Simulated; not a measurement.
# What TiPd (Pm-3m) distorts into, part 3 of 3

Aim: this structure of TiPd (Pm-3m) is to be tested for unstable modes, and one is followed downhill.

DFT PBEsol, scalar-relativistic, plane waves, PAW; PAW set soft_1.

So far. Step 5 (Energy along the mode, all amplitudes (two of the runs …): The lowest of the steps tried is at 0.14 Å, 9.09 meV/atom below the parent; the bottom of the well need not coincide with a step. Step 7 (The new phase in its own primitive cell): The largest force component left is 0.84 meV/Å and the pressure is 0.004 GPa, within the tolerances set. The cell now holds 15.08 Å³/atom. The relaxed cell has a, b, c = 4.535, 2.751, 4.837 Å (conventional setting).

**8. Modes of the new phase, k-mesh 10×16×10**

A relaxed structure may still be a saddle point, so its zone-centre modes are computed. No field response is asked, since the mesh shows no gap.

File input.yaml:

```yaml
crystal:
  lattice:
    - [4.5345413995, 0.0, 0.0]
    - [0.0, 2.7510322489, 0.0]
    - [0.0, 0.0, 4.8367794407]
  atoms:
    - { symbol: Ti, position: [0.25, 0.5, 0.7987773872] }
    - { symbol: Ti, position: [0.75, 0.5, 0.2012226128] }
    - { symbol: Pd, position: [0.25, 0.0, 0.3134159067] }
    - { symbol: Pd, position: [0.75, 0.0, 0.6865840933] }
kpoints:
  mp_grid: { grid: [10, 16, 10] }
hamiltonian:
  xc: pbesol
  pseudopotentials: { kind: paw, paw: { folder: soft_1 }, xc_functional: pbe }
scf:
  occupations: { method: methfessel_paxton, width: 0.2 }
output:
  eigenvalues: true
phonons:
  method: dfpt
```

On the command line:

```
> dft run input.yaml --threads 4 --pin off --max-ram 10240MiB --backend cpu --events-out ev --progress --plain --runs-dir out
```

Numbers of over 12 decimals in the logs are rounded to 6 here.

Output:

```text
zone centre: on kpoints.mp_grid the ground state, and the responses unless they are solved on pairs of k-points, stand on 324 of the mesh's 1600 k-points, reduced under 4 symmetry operations, with k and −k counted as one. Each operation leaves every solved displacement unchanged or reverses it
[...]
Crystal: 4 atoms, lattice volume = 60.337 Å³
Basis set: ecut = 420 eV, 1179 PW (Γ), exchange–correlation on 64×40×72 points (8 copies of the dense FFT grid, shifted against one another)
Bands: 36, of which v1, the nominal top of the filled ones, is band 30 counted from 1 (29 counted from 0)
Symmetry: 8 space group operations
k-points: 324 of 1600 (irreducible under 4 space group operations, time reversal used)
[...]
SCF iter   1: F=—  HF=-18798.928948 eV  |F-HF|=—  |Δ(HF+E_count)|=         —  Δρ=7.10e-1  dr2=5.57e2  ethr=3.10e-3  ⟨swp⟩=3.9  Hψ=34711  notcnv=0
[...]
SCF iter  13: F=-18763.499036 eV  HF=-18763.499036 eV  |F-HF|=3.64e-12  |Δ(HF+E_count)|=  3.64e-12  S|Δr|=    0.00e0  Δρ=6.07e-8  dr2=2.96e-12  ethr=1.00e-12  ⟨swp⟩=6.3  Hψ=48330  notcnv=0
the search or the solves at the SCF's close seem to have found levels that the self-consistency loop had missed (the run counts 1). By its estimate they hold under 1e-12 electrons; where the run keeps them, the occupations were computed again with them
SCF 1 converged in 13 iterations: F = -18763.499036 eV  dr2 = 2.96e-12
[...]
DFPT response loops at Γ: preconditioner auto → Kerker (q_TF=auto, 2.726 Å⁻¹) (partly filled bands, converged f_vac=0.000); β = 1.00, the filter's whole step (`scf.mixing.beta` (0.50) is not read by the response loops under this deck's `scf.mixing.preconditioner`; to damp them name `kerker` or `kerker_dos`, under which they read `scf.mixing.beta`, and type it under 1.00, their step now; both keys bind the ground state too); Broyden in place of MSR1
SCF converged after 13 iterations
[...]
Free energy (F): -18763.499036 eV
[...]
Internal energy: -18763.502395 eV  (E = F + TS)
E sigma→0 (E₀):  -18763.499875 eV
Entropy (-TS):   0.003359 eV (0.840 meV/atom)
Fermi energy:    17.804228 eV
[...]
--- Band table (eV; the first three rows and the last of 324) ---
  k-point 0: bands = [... 26 lower, 15.4064, 15.9496, 17.0865, 17.5374, 17.7253, 18.0861, 18.2959, 19.7527, ... 2 higher]
  k-point 1: bands = [... 26 lower, 15.4016, 15.8333, 17.0343, 17.5088, 17.7064, 18.0182, 18.2617, 19.9872, ... 2 higher]
  k-point 2: bands = [... 26 lower, 15.4358, 15.5212, 16.9295, 17.4482, 17.6489, 17.9013, 18.1941, 19.8925, ... 2 higher]
  k-point 323: bands = [... 26 lower, 17.8518, 17.8518, 18.7226, 18.7226, 18.9227, 18.9227, 19.1490, 19.1490, ... 2 higher]
--- Phonons (Γ-DFPT): 6 representative perturbations + reference, on 324 of 1600 k-points (Σ response iterations 21) ---
  k mesh reduced under 4 symmetry operations, with k and −k counted as one. Each operation leaves every solved displacement unchanged or reverses it
  ASR residual: 1.298e-5 → 0.000e0 eV/Å²; symmetrization residual: 5.200e-6 eV/Å²
  ASR residual per site (eV/Å²): 1.25e-5 1.25e-5 1.30e-5 1.30e-5
  Γ frequencies (cm⁻¹): 0.00 0.00 0.00 77.11 87.07 104.68 135.15 159.57 184.46 193.11 230.75 248.53
  non-analytic LO–TO correction: not included (Born effective charges unavailable; polar crystals: no LO–TO splitting at Γ)
```

Elapsed: 2.4 min, on 4 threads of Arm Neoverse V1, shared host; peak memory 2.4 GiB.

This step gave:

| Item | Value |
| --- | --- |
| sum-rule residual before enforcement | 1.30e-5 eV/Å² |
| point group | mmm |
| highest optical mode at the zone centre (no LO-TO term) | 248.5 cm⁻¹ |
| lowest optical zone-centre mode | 77.11 cm⁻¹ |

Patterns of degenerate modes are one choice out of their space. The modes at Γ (shares of kinetic energy by element, %):

| mode | frequency (cm⁻¹) | symmetry | Ti % | Pd % |
| --- | --- | --- | --- | --- |
| 1 | 0.0 | acoustic | 31 | 69 |
| 2 | 0.0 | acoustic | 31 | 69 |
| 3 | 0.0 | acoustic | 31 | 69 |
| 4 | 77.1 | B3g | 60 | 40 |
| 5 | 87.1 | B2g | 25 | 75 |
| 6 | 104.7 | B3g | 40 | 60 |
| 7 | 135.2 | Ag | 14 | 86 |
| 8 | 159.6 | B2u | 69 | 31 |
| 9 | 184.5 | B1u | 69 | 31 |
| 10 | 193.1 | B3u | 69 | 31 |
| 11 | 230.8 | Ag | 86 | 14 |
| 12 | 248.5 | B2g | 75 | 25 |

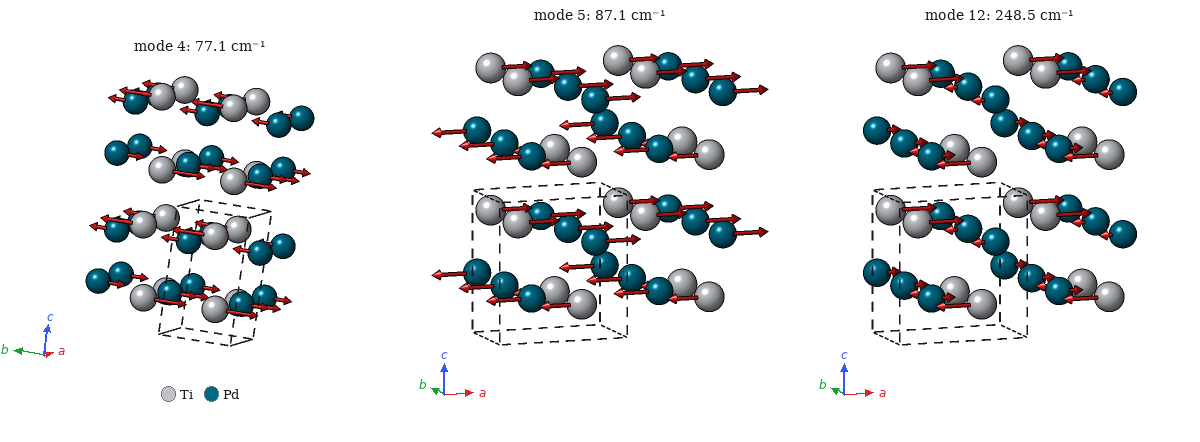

Displacement patterns of modes 4, 5 and 12 at Γ; arrows are exaggerated. 2×2×2 cells are drawn. Some periodic images of atoms are drawn too.

Before it was imposed, the acoustic sum rule was missed by 1.3e-5 eV/Å². Small misses are needed for a sound result but don't prove that mesh and cutoff are converged. The lowest optical mode is real, 77.1 cm⁻¹.

**9. Summary of results**

| Quantity | Value |
| --- | --- |
| unstable mode of the parent | q = (0, -0.5, -0.5), 85i cm⁻¹ |
| depth at the lowest point sampled | 9.09 meV/atom |
| largest atomic shift at that point | 0.14 Å |
| space group reached (within 0.01 Å) | Pmma |
| energy gained over the parent (first relaxation, on the mesh of the frozen mode) | 91.2 meV/atom |
| volume per atom, phase reached | 15.1 Å³ |
| lowest optical zone-centre mode, phase reached | 77.1 cm⁻¹ |
| highest optical mode at the zone centre (no LO-TO term), phase reached | 249 cm⁻¹ |

**Reading.** Along this mode the structure falls into Pmma, 91.2 meV/atom below the parent. At the parent's cell the well is 9.089 meV/atom deep on the steps tried, with its lowest point at a shift of 0.14 Å. Relaxing atoms and cell changes the gain by +82.09 meV/atom against the lowest step (energies at zero smearing). Most of the total comes from this relaxation. The new phase has no imaginary mode at the zone centre of its cell; other wavevectors were not checked. Of the 4 patterns followed to their end from this parent, this one reaches the lowest energy. Each path keeps the symmetry of its pattern, so a lower phase may lie along a pattern not tried. With no gap, or one that is small against the smearing, the frequencies hang on the k mesh and the smearing, most of all near Kohn anomalies. The PAW files were made for PBE and serve the other functionals too. A phonon run warned that its eigensolver left some bands unconverged in a pass.

[Logs are printed without paths, hosts, clocks, repeated set-up lines and the standing remarks that a program may print on its own settings, such as how far it seeks lower states.]

[Hosts, paths, dates, database ids (printed as entryN), source tags and the programs' standing remarks are cut or masked in the printed files.]
